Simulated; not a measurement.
## Optical spectrum of BaCa2As2 (model structure), level by level

How far do the settings move the optical read-outs of BaCa2As2 (model structure)? The cell was made here by substitution or stacking, whether or not such a phase is known. It was built so: All Mg replaced by Ca and P replaced by As in the P-3m1 structure of BaMg2P2.

Method: DFT, PBE, plane-wave PAW, default files, scalar-relativistic, independent-particle optical response without local fields.

### 1. Starting point

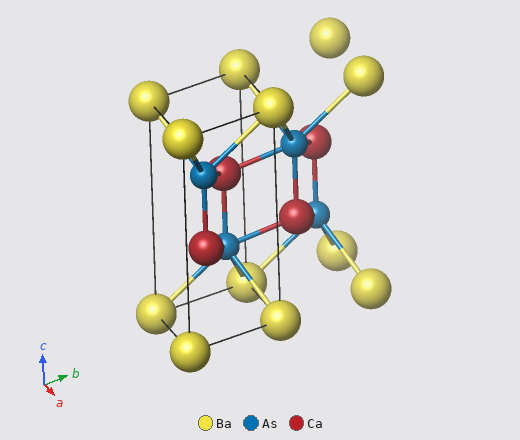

Start, viewed slightly off an axis; barium yellow, arsenic blue, calcium red. 1×2×1 cells are drawn. Bonds to atoms that aren't drawn are left out. Some periodic images of atoms are drawn too.

### 2. Relaxation

The structure was built or cut out here, so it is relaxed before any spectrum is computed.

This step: DFT, PBE, plane-wave PAW, default files, scalar-relativistic, relaxation.

Input file input.yaml:

```yaml
crystal:
  lattice:
    - [4.8947606, 0.0, 0.0]
    - [-2.4473803, 4.23898703, 0.0]
    - [0.0, 0.0, 8.53416457]
  atoms:
    - { symbol: Ba, position: [0.0, 0.0, 0.0] }
    - { symbol: As, position: [0.33333333, 0.66666667, 0.27875147] }
    - { symbol: As, position: [0.66666667, 0.33333333, 0.72124853] }
    - { symbol: Ca, position: [0.33333333, 0.66666667, 0.62186273] }
    - { symbol: Ca, position: [0.66666667, 0.33333333, 0.37813727] }
kpoints:
  mp_grid: { grid: [5, 5, 3] }
scf:
  occupations: { method: fermi_dirac, width: 0.05 }
hamiltonian:
  xc: pbe
  pseudopotentials: { kind: paw }
output:
  forces: true
  stress: true
relax:
  f_tol: 0.02
  max_steps: 50
  cell: {}
```

Started as:

```console
$ dft run input.yaml --threads 4 --pin off --max-ram 8192MiB --backend cpu --events-out ev --progress --plain --runs-dir out
```

Numbers of over 12 decimals in the logs are rounded to 6 here.

Output:

```text
Engine: dft, x86_64-unknown-linux-gnu
Pseudopotentials: kind: paw
Pseudopotential: Ba, paw, valence charge 10, recommended cutoff 420 eV (normal), Ba.paw
Pseudopotential: As, paw, valence charge 15, recommended cutoff 420 eV (normal), As.paw
Pseudopotential: Ca, paw, valence charge 10, recommended cutoff 420 eV (normal), Ca.paw
Functional definition: PBE
  parameter kappa = 0.804
[...]
cell:  # Å, volume = 166.1764 Å³
    - [4.889808, 0, -3.8058920059635425e-17]
    - [-2.444904, 4.234698, 9.514730014908849e-18]
    - [-6.635688923284638e-17, -1.9155583930585028e-17, 8.025184]
  atoms:
    - { symbol: Ba, position: [0, 0, 0] }
    - { symbol: As, position: [0.333333, 0.666667, 0.255671] }
    - { symbol: As, position: [0.666667, 0.333333, 0.744329] }
    - { symbol: Ca, position: [0.333333, 0.666667, 0.637707] }
    - { symbol: Ca, position: [0.666667, 0.333333, 0.362293] }
[key lines of the parts left out:]
SCF converged after 4 iterations
Free energy (F): -19301.499267 eV
Fermi energy:    6.865917 eV
P = ⅓ Tr σ = 0.0051 GPa (0.051 kbar)
```

Run time: 5.8 s. Hardware: 4 threads of Intel Xeon Platinum 8488C (Sapphire Rapids), shared host; peak memory 0.62 GiB.

Step by step:

| step | energy less that of the first step (eV) | largest force component (eV/Å) | pressure (GPa) | volume (Å³) |
| --- | --- | --- | --- | --- |
| 1 | 0.0000 | 0.7345 | -1.02 | 177.07 |
| 2 | -0.2419 | 0.1108 | -0.91 | 170.79 |
| 3 | -0.2598 | 0.0269 | -0.15 | 166.95 |
| 4 | -0.2605 | 0.0133 | 0.01 | 166.13 |
| 5* | -0.2600 | 0.0133 | 0.01 | 166.13 |
| 6 | -0.2601 | 0.0025 | 0.01 | 166.18 |
| 7* | -0.2601 | 0.0025 | 0.01 | 166.18 |

Relaxation steps marked * repeat the geometry before them on a plane-wave basis chosen anew for their cell, so energy and pressure can jump there.

Forces are held to the 12 operations that the run works with; a distortion that breaks them can't arise in this run.

| conventional cell, symmetrised | before | after | change |
| --- | --- | --- | --- |
| a (Å) | 4.895 | 4.890 | -0.1 % |
| b (Å) | 4.895 | 4.890 | -0.1 % |
| c (Å) | 8.534 | 8.025 | -6.0 % |
| volume (Å³/atom) | 35.41 | 33.24 | -6.2 % |

The atoms that moved most (Å, as changes of fractional coordinates times the final cell):

| atom | dx | dy | dz | length |
| --- | --- | --- | --- | --- |
| As2 | 0.000 | 0.000 | -0.185 | 0.185 |
| As3 | 0.000 | 0.000 | 0.185 | 0.185 |
| Ca4 | 0.000 | 0.000 | 0.127 | 0.127 |
| Ca5 | 0.000 | 0.000 | -0.127 | 0.127 |

The relaxed structure:

```xyz
5
Lattice="4.8898 0.0000 0.0000 -2.4449 4.2347 0.0000 0.0000 0.0000 8.0252" Properties=species:S:1:pos:R:3 pbc="T T T"
Ba    0.0000    0.0000    0.0000
As    0.0000    2.8231    2.0518
As    2.4449    1.4116    5.9734
Ca    0.0000    2.8231    5.1177
Ca    2.4449    1.4116    2.9075
```

The relaxation ends with a largest force component of 0.0025 eV/Å and a pressure of 0.01 GPa.

### 3. Spectrum

With the density converged, the vertical transitions are summed over the zone.

This step: DFT, PBE, plane-wave PAW, default files, scalar-relativistic, independent-particle optical response without local fields.

Input file input.yaml:

```yaml
crystal:
  lattice:
    - [4.8898083771, 0.0, 0.0]
    - [-2.4449041885, 4.2346982742, 0.0]
    - [0.0, 0.0, 8.025184443]
  atoms:
    - { symbol: Ba, position: [0.0, 0.0, 0.0] }
    - { symbol: As, position: [0.3333333333, 0.6666666667, 0.2556711994] }
    - { symbol: As, position: [0.6666666667, 0.3333333333, 0.7443288006] }
    - { symbol: Ca, position: [0.3333333333, 0.6666666667, 0.6377072594] }
    - { symbol: Ca, position: [0.6666666667, 0.3333333333, 0.3622927406] }
kpoints:
  mp_grid: { grid: [5, 5, 3] }
scf:
  occupations: { method: fixed }
hamiltonian:
  xc: pbe
  pseudopotentials: { kind: paw }
output:
  optics:
    e_range: [0, 22]
    de: 0.05
    sigma: 0.15
    nscf_kmesh: { grid: [9, 9, 4] }
    bands: { spectra_wanted_up_to: 22 }
```

Output:

```text
[...]
Crystal: 5 atoms, lattice volume = 166.176 Å³
Basis set: ecut = 420 eV, 3261 PW (Γ)
Bands: 36, of which v1, the nominal top of the filled ones, is band 30 counted from 1 (29 counted from 0)
[...]
k-points: 12 of 75
[...]
SCF 1 converged in 10 iterations: F = -19301.499296 eV  dr2 = 2.48e-12
[...]
SCF converged after 10 iterations
Free energy (F): -19301.499296 eV
[...]
Fermi energy:    6.093229 eV
[...]
(head of the table of spectra)
# eps_inf(xx yy zz) = 8.133697 8.133697 8.419017
# eps_inf_bands = all
# eps_inf_summed_bands(xx yy zz) = 8.115978 8.115978 8.401123
# eps_inf_completed(xx yy zz) = 8.133697 8.133697 8.419017
# k_sum = mesh_cells
# eps2_relative_error = 0.0008
# eps_inf_relative_error = 0.0038
# f_sum_n_eff(xx yy zz) = 35.768015 35.768015 35.741905 of n_electrons = 60.000000
# f_sum_n_eff_momentum_only(xx yy zz) = 31.660095 31.660095 31.682351
# n_bands = 117
# n_bands_set_by = photon_energy
# valid_up_to_ev = 28.019192
# evaluated_top_ev = 71.850000
# all_electron_strengths = true
# band_completion = completed
# lanczos_steps = 5
# wanted_up_to_ev = 22.000000
# change_inside_cells = 0.0001 (estimated)
```

Run time: 78 s. Hardware: 4 threads; peak memory 2.7 GiB; 5.1 min of CPU time.

Read-outs, printed or worked out from the files:

* electronic dielectric constant ε∞, mean over x, y and z (by symmetry where fewer were run): 8.229
* absorption onset, first axis (α over 10⁴ cm⁻¹, or the direct gap if that lies higher): 1.553 eV
* main peak of Im epsilon, first axis: 3.908 eV
* centre of weight of the strongest loss peak in the window: 18.74 eV
* photocurrent from vertical transitions in a film 500 nm thick on a perfect mirror (two passes), AM1.5G, no front reflection, all carriers collected: 27.11 mA/cm²
* least direct gap on the mesh: 1.553 eV
* bands summed: 117
* spectra valid up to: 28.02 eV
* program's estimate of the k-sum error in Im epsilon: 0.08 %
* electrons in the f-sum: 35.77

The Im ε has structure finer than the step of the table below, so its rows give means over 1 eV, whole bins alone (the curve runs from 0 to 22 eV). Peaks (eV: height): E ∥ x or y 3.2: 9.05, 3.9: 10.3, 5.4: 8.90, 17.6: 1.76; E ∥ z 3.0: 16.1, 4.0: 10.0.

Im ε against photon energy; means over each step:

| photon energy (eV) | E ∥ x or y | E ∥ z |
| --- | --- | --- |
| 1 | 0.0765 | 6.1e-4 |
| 2 | 4.42 | 3.78 |
| 3 | 8.05 | 13.1 |
| 4 | 9.24 | 8.58 |
| 5 | 8.21 | 5.89 |
| 6 | 5.26 | 3.90 |
| 7 | 2.34 | 2.37 |
| 8 | 1.63 | 2.36 |
| 9 | 0.949 | 1.10 |
| 10 | 1.19 | 1.06 |
| 11 | 0.683 | 0.659 |
| 12 | 0.560 | 0.691 |
| 13 | 0.433 | 0.444 |
| 14 | 0.729 | 0.556 |
| 15 | 0.815 | 0.864 |
| 16 | 0.564 | 0.906 |
| 17 | 1.03 | 0.848 |
| 18 | 1.04 | 0.759 |
| 19 | 0.451 | 0.544 |
| 20 | 0.377 | 0.446 |
| 21 | 0.201 | 0.165 |

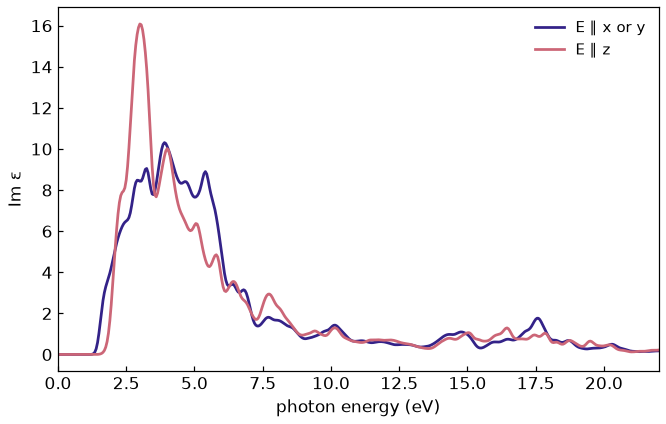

Im ε against photon energy.

### 4. Sum at the mesh points, 8×8×4

How good is the plain sum over mesh points?

input.yaml: that of step 3 with these lines changed.

```diff
@@ -23,3 +23,4 @@
     sigma: 0.15
-    nscf_kmesh: { grid: [9, 9, 4] }
+    nscf_kmesh: { grid: [8, 8, 4] }
+    kdotp_interpolation: "off"
     bands: { spectra_wanted_up_to: 22 }
```

Output:

```text
[...]
Crystal: 5 atoms, lattice volume = 166.176 Å³
Basis set: ecut = 420 eV, 3261 PW (Γ)
Bands: 36, of which v1, the nominal top of the filled ones, is band 30 counted from 1 (29 counted from 0)
[...]
k-points: 12 of 75
[...]
SCF 1 converged in 10 iterations: F = -19301.499296 eV  dr2 = 2.48e-12
[...]
SCF converged after 10 iterations
Free energy (F): -19301.499296 eV
[...]
Fermi energy:    6.093229 eV
[...]
(head of the table of spectra)
# eps_inf(xx yy zz) = 8.154807 8.154807 8.441597
# eps_inf_bands = all
# eps_inf_summed_bands(xx yy zz) = 8.137085 8.137085 8.423705
# eps_inf_completed(xx yy zz) = 8.154807 8.154807 8.441597
# k_sum = mesh_points (output.optics.kdotp_interpolation: off)
# eps_inf_relative_error = 0.0052
# f_sum_n_eff(xx yy zz) = 35.760907 35.760907 35.733867 of n_electrons = 60.000000
# f_sum_n_eff_momentum_only(xx yy zz) = 31.663981 31.663981 31.690128
# n_bands = 117
# n_bands_set_by = photon_energy
# valid_up_to_ev = 28.019192
# evaluated_top_ev = 71.300000
# all_electron_strengths = true
# band_completion = completed
# lanczos_steps = 5
# wanted_up_to_ev = 22.000000
```

It took 12 s on 4 threads; peak memory 1 GiB; 43 s of CPU time.

This step gave:

| Item | Value |
| --- | --- |
| electronic dielectric constant ε∞, mean over x, y and z (by symmetry where fewer were run) | 8.250 |
| least direct gap on the mesh | 1.512 eV |
| electrons in the f-sum | 35.76 |

The sum runs over mesh points 0.20 Å⁻¹ apart with no interpolation, so peaks are partly noise of the mesh and static values carry its error.

The Im ε, E ∥ x or y has structure finer than the step of the table below, so its rows give means over 1 eV, whole bins alone (the curve runs from 0 to 22 eV). Peaks (eV: height): base run 3.2: 9.05, 3.9: 10.3, 5.4: 8.90, 17.6: 1.76; sum at the mesh points, 8×8×4 3.3: 9.14, 4.0: 10.9, 5.3: 9.01, 17.5: 1.70.

The runs together, line E ∥ x or y. Im ε, E ∥ x or y against photon energy; means over each step:

| photon energy (eV) | base run | sum at the mesh points, 8×8×4 |
| --- | --- | --- |
| 1 | 0.0765 | 0.122 |
| 2 | 4.42 | 4.36 |
| 3 | 8.05 | 8.11 |
| 4 | 9.24 | 9.23 |
| 5 | 8.21 | 8.20 |
| 6 | 5.26 | 5.27 |
| 7 | 2.34 | 2.31 |
| 8 | 1.63 | 1.65 |
| 9 | 0.949 | 0.941 |
| 10 | 1.19 | 1.19 |
| 11 | 0.683 | 0.681 |
| 12 | 0.560 | 0.556 |
| 13 | 0.433 | 0.431 |
| 14 | 0.729 | 0.732 |
| 15 | 0.815 | 0.812 |
| 16 | 0.564 | 0.570 |
| 17 | 1.03 | 1.03 |
| 18 | 1.04 | 1.03 |
| 19 | 0.451 | 0.443 |
| 20 | 0.377 | 0.375 |
| 21 | 0.201 | 0.202 |

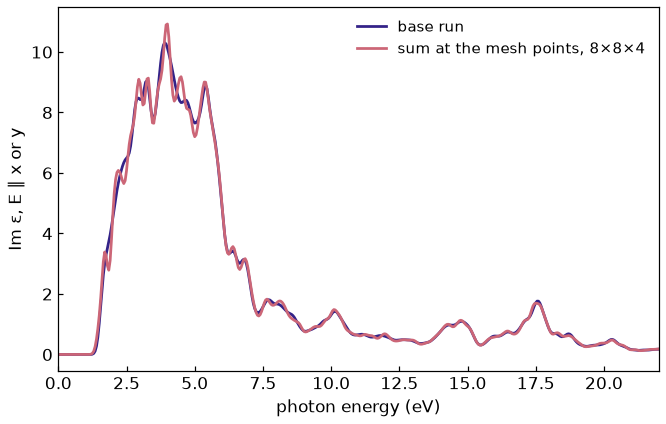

Im ε, E ∥ x or y against photon energy.

ε∞ goes from 8.23 to 8.25, the least direct gap goes from 1.55 to 1.51 eV and the centre of weight of the strongest loss peak stays at 18.7 eV, in 15 % of the base run's time.

### 5. Norm-conserving files

Norm-conserving potentials need a higher cutoff and treat the core region otherwise than PAW, so they check the potentials.

This step: DFT, PBE, plane waves, norm-conserving files, scalar-relativistic, independent-particle optical response without local fields.

input.yaml: that of step 4 with these lines changed.

```diff
@@ -17,3 +17,3 @@
   xc: pbe
-  pseudopotentials: { kind: paw }
+  pseudopotentials: { kind: nc }
 output:
@@ -23,4 +23,3 @@
     sigma: 0.15
-    nscf_kmesh: { grid: [8, 8, 4] }
-    kdotp_interpolation: "off"
+    nscf_kmesh: { grid: [9, 9, 4] }
     bands: { spectra_wanted_up_to: 22 }
```

Output:

```text
[...]
Crystal: 5 atoms, lattice volume = 166.176 Å³
Basis set: ecut = 1142.878222 eV, 14583 PW (Γ)
Bands: 36, of which v1, the nominal top of the filled ones, is band 30 counted from 1 (29 counted from 0)
[...]
k-points: 12 of 75
[...]
SCF 1 converged in 10 iterations: F = -8646.786321 eV  dr2 = 6.01e-9
[...]
SCF converged after 10 iterations
Free energy (F): -8646.786321 eV
[...]
Fermi energy:    6.220358 eV
[...]
(head of the table of spectra)
# eps_inf(xx yy zz) = 8.128915 8.128915 8.415647
# eps_inf_bands = all
# eps_inf_summed_bands(xx yy zz) = 8.103189 8.103189 8.389756
# eps_inf_completed(xx yy zz) = 8.128915 8.128915 8.415647
# k_sum = mesh_cells
# eps2_relative_error = 0.0007
# eps_inf_relative_error = 0.0037
# f_sum_n_eff(xx yy zz) = 37.836269 37.836269 37.818158 of n_electrons = 60.000000
# f_sum_n_eff_momentum_only(xx yy zz) = 42.058743 42.058743 42.064271
# n_bands = 117
# n_bands_set_by = photon_energy
# valid_up_to_ev = 28.035133
# evaluated_top_ev = 71.850000
# band_completion = completed
# lanczos_steps = 9
# wanted_up_to_ev = 22.000000
# change_inside_cells = 0.0001 (estimated)
```

The job ended after 2.4 min (4 threads; peak memory 3.9 GiB).

Numbers from this step:

```
electronic dielectric constant ε∞, mean over x, y and z (by symmetry where fewer were run)                                                          : 8.224
absorption onset, first axis (α over 10⁴ cm⁻¹, or the direct gap if that lies higher)                                                               : 1.554 eV
main peak of Im epsilon, first axis                                                                                                                 : 3.906 eV
centre of weight of the strongest loss peak in the window                                                                                           : 18.75 eV
photocurrent from vertical transitions in a film 500 nm thick on a perfect mirror (two passes), AM1.5G, no front reflection, all carriers collected : 27.08 mA/cm²
least direct gap on the mesh                                                                                                                        : 1.554 eV
spectra valid up to                                                                                                                                 : 28.04 eV
program's estimate of the k-sum error in Im epsilon                                                                                                 : 0.07 %
electrons in the f-sum                                                                                                                              : 37.84
```

The runs together, line E ∥ x or y. The Im ε, E ∥ x or y by photon energy; read off at these points:

| photon energy (eV) | base run | norm-conserving files |
| --- | --- | --- |
| 1.0 | 0 | 0 |
| 2.0 | 4.53 | 4.50 |
| 3.0 | 8.43 | 8.41 |
| 3.2 | 9.01 | 8.98 |
| 4.0 | 10.1 | 10.1 |
| 5.0 | 7.65 | 7.62 |
| 5.4 | 8.90 | 8.87 |
| 6.0 | 4.87 | 4.87 |
| 7.0 | 2.50 | 2.48 |
| 8.0 | 1.67 | 1.67 |
| 9.0 | 0.777 | 0.766 |
| 10.0 | 1.31 | 1.30 |
| 11.0 | 0.654 | 0.645 |
| 12.0 | 0.595 | 0.589 |
| 13.0 | 0.448 | 0.439 |
| 14.0 | 0.756 | 0.758 |
| 15.0 | 0.969 | 0.983 |
| 16.0 | 0.610 | 0.616 |
| 17.0 | 0.989 | 1.01 |
| 17.6 | 1.76 | 1.81 |
| 18.0 | 0.821 | 0.855 |
| 19.0 | 0.407 | 0.417 |
| 20.0 | 0.358 | 0.374 |
| 21.0 | 0.163 | 0.159 |
| 22.0 | 0.174 | 0.181 |

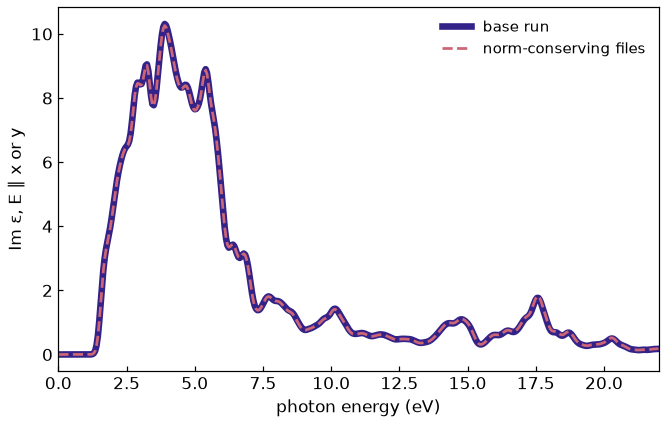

Im ε, E ∥ x or y, plotted against photon energy.

ε∞ hardly moves (8.229 to 8.224), the least direct gap stays at 1.55 eV, the onset stays at 1.55 eV and the main peak stays at 3.91 eV, at 1.8 times the base run's time.

[end of part 1 of 2]

[Logs are printed without paths, hosts, clocks, repeated set-up lines and the standing remarks that a program may print on its own settings, such as how far it seeks lower states.]

[Hosts, paths, dates, database ids (printed as entryN), source tags and the programs' standing remarks are cut or masked in the printed files.]
